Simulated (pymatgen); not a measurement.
# Ni₁₇As₆O₃₂: powder lines when the lattice is scaled

Ni₁₇As₆O₃₂, monoclinic, space group P2/m (No. 10), a = 9.928 Å, b = 6.027 Å, c = 10.371 Å and β = 110.5° (computed by DFT). Kinematic patterns for Mo Kα radiation (0.7107 Å), computed for this cell and for copies with all axes scaled by −1.0 % and +0.5 %.

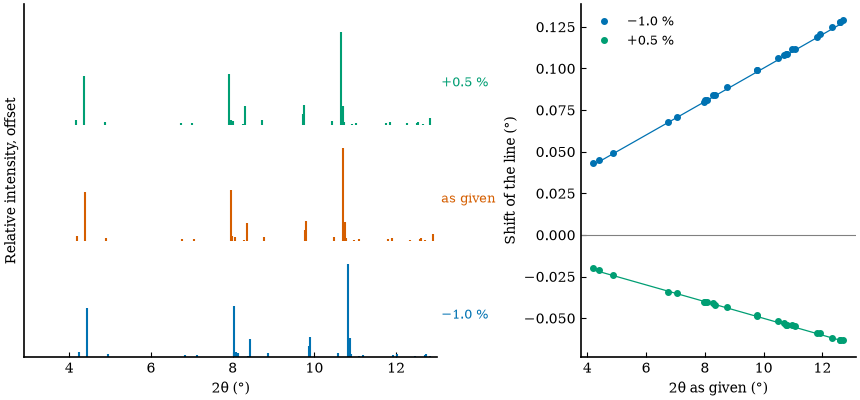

When every axis shrinks by 1.0 %, (001) at 4.19° moves by 0.04° and (112) at 12.71° by 0.13°. Differentiating Bragg's law gives Δ(2θ) = −2 tan θ · Δd/d (the curves on the right), so the same strain shifts lines at high angles most. That's why lattice constants are best taken from them. The structure is taken as given: this run doesn't tell whether it is the form that the compound takes at room conditions.

Wall times of the underlying runs (pymatgen, X-ray powder pattern, Ni17As6O32): 3 runs, 1.2 to 1.3 s each, on 1 thread of Arm Neoverse V2, shared host.
